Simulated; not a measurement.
# La_i in La₂O₃: formation energy and charge states

A La interstitial, placed in a void with 4 neighbours (La_i) in La₂O₃ (P3̄m1), in a supercell of 90 atoms, by PBEsol. Formation energies are given with chemical potentials of the pure elements. For La this is the La-rich limit, where the defect costs the least; under O-rich conditions every energy is 8.65 eV higher. Each straight piece belongs to one charge state, whose charge is the slope; dots mark the transition levels.

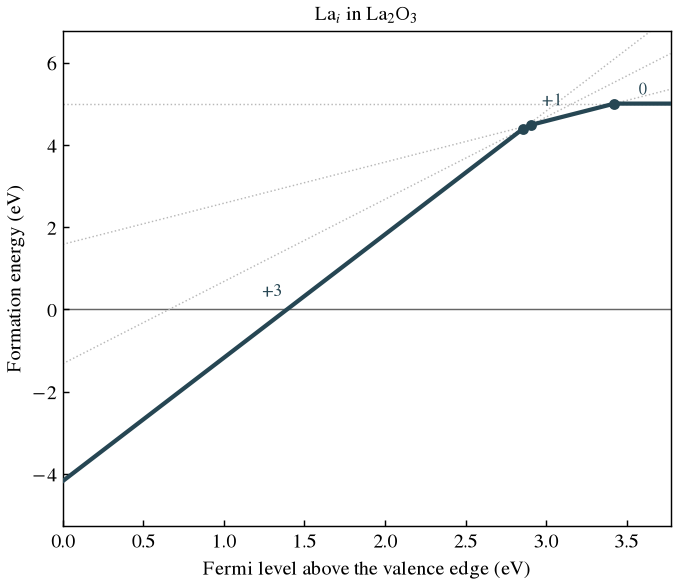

## Read from the plot

1. Which charge state is the lowest with the Fermi level 3.0 eV above the valence edge, and what does the defect cost there?
2. Where is the level ε(+2/+1)?
3. Does it act as a donor or an acceptor when the Fermi level is in the middle of the gap?

## Answers

1. +1, at 4.59 eV.
2. 2.90 eV above the valence edge, which is 0.87 eV below the conduction edge.
3. As a donor: it is positively charged.

Where a line runs below zero the crystal would take up the defect until the Fermi level has moved. Charge states from +3 to 0 were run. Only this site was run; in some charge states another one may be lower. Charged states carry corrections for the periodic images and the potential's zero, of up to 1.55 eV. The gap of 3.77 eV is that of PBEsol, which is as a rule too small; with a hybrid functional levels can move by an eV or more too.

Values given without a source come from calculations.

Wall times in the study that this comes from, which may hold more runs than are used here, all on 4 threads of Arm Neoverse V2, shared host:

| run | level | formula | atoms | charge | k-mesh | cutoff | runs | wall time |
| --- | --- | --- | --- | --- | --- | --- | --- | --- |
| relaxation of atoms | PBEsol, spin-polarised | La37O54 | 91 | 0 to +2 | 1×1×1 | 420 eV | 3 | 14 to 29 min each |
| relaxation of atoms | PBEsol | La37O54 | 91 | +1 to +3 | 1×1×1 | 420 eV | 2 | 6.9 to 16 min each |
| relaxation of atoms | PBEsol | La2O3 | 5 in the unit cell | 0 | 1×1×1 | 420 eV | 1 | 60 s |
| SCF and bands | PBEsol | La2O3 | 5 | 0 | 8×8×5 | 420 eV | 2 | 5 to 5.3 s each |
| SCF and fields at the nuclei, from a saved state | PBEsol, spin-polarised | La37O54 | 91 | 0 to +2 | 2×2×2 | 420 eV | 3 | 13 to 16 min each |
| SCF, from a saved state | PBEsol | La37O54 | 91 | +1 to +3 | 2×2×2 | 420 eV | 2 | 9.1 to 13 min each |
| SCF, from a saved state | PBEsol, spin-polarised | La37O54 | 91 | 0 | 2×2×2 | 420 eV | 4 | 16 to 20 min each |
| SCF | PBEsol | La2O3 | 90 | 0 | 2×2×2 | 420 eV | 1 | 2.2 min |
| place-levels (post-processing) | PBEsol | La37O54 | 91 | 0 | – | – | 1 | 0.75 s |

Each time is that of one step. Some steps read the files of earlier runs, which need not all be listed here.
